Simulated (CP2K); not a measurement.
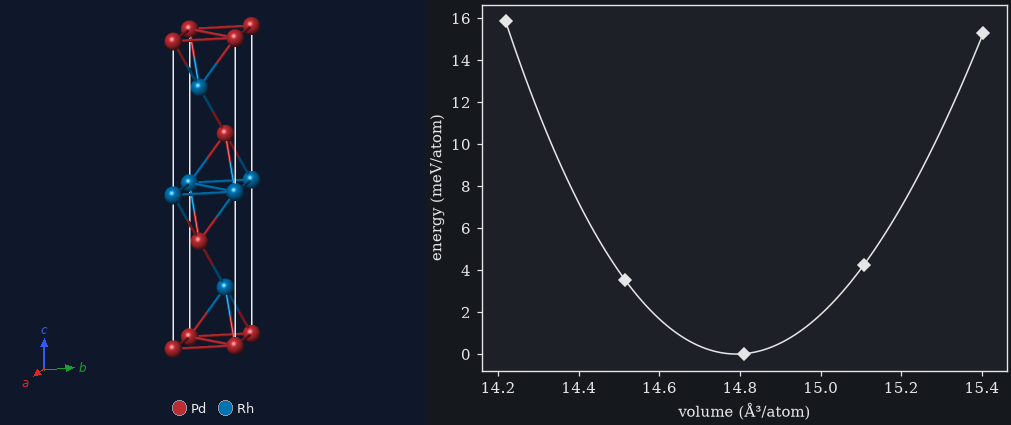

The figure shows the energy against volume for PdRh, space group R-3m (No. 166). The conventional cell is drawn beside the plot.

The given structure:
```yaml
crystal:
  lattice:
    - [4.76902, 0.00000, 0.00000]
    - [3.97127, 2.64056, 0.00000]
    - [3.97127, 1.19977, 2.35225]
  atoms:
    - { symbol: Pd, position: [0.00000, 0.00000, 0.00000] }
    - { symbol: Rh, position: [0.50000, 0.50000, 0.50000] }
```

How it was computed, with CP2K 2026.2: DFT in Gaussian orbitals with a plane-wave density, no spin polarisation; energies at scaled volumes of the given cell, shape and fractions fixed, counted from the fit's minimum, third-order Birch-Murnaghan fit. Level: PBE.

k mesh 11×11×11; occupations Fermi–Dirac; smearing width 0.05 eV; potentials GTH PBE with UZH TZVP basis; density cutoff 6803 eV; program settings ngrids 4, basis sets Pd TZVP-MOLOPT-PBE-GTH-q18, basis sets Rh TZVP-MOLOPT-PBE-GTH-q17, cutoff ry 500 Ry, rel cutoff ry 60 Ry.

From this curve and the settings, what does the calculation give for the pressure at the same points?

The pressure falls from 9.25 GPa at volume 14.22 Å³/atom to −7.66 GPa at 15.40 Å³/atom, and changes sign near 14.79 Å³/atom.

| volume (Å³/atom) | pressure (GPa) |
| --- | --- |
| 14.22 | 9.25 |
| 14.51 | 4.18 |
| 14.81 | −0.28 |
| 15.11 | −4.21 |
| 15.40 | −7.66 |

Keep in mind: shape and atomic fractions are frozen while scaling, which makes layered, chain and framework solids too stiff.

Cost: the PBE equation of state behind this (2 atoms in its input) took 40 min of wall time on one thread of Intel Xeon Platinum 8375C (Ice Lake). The host was shared with other jobs.
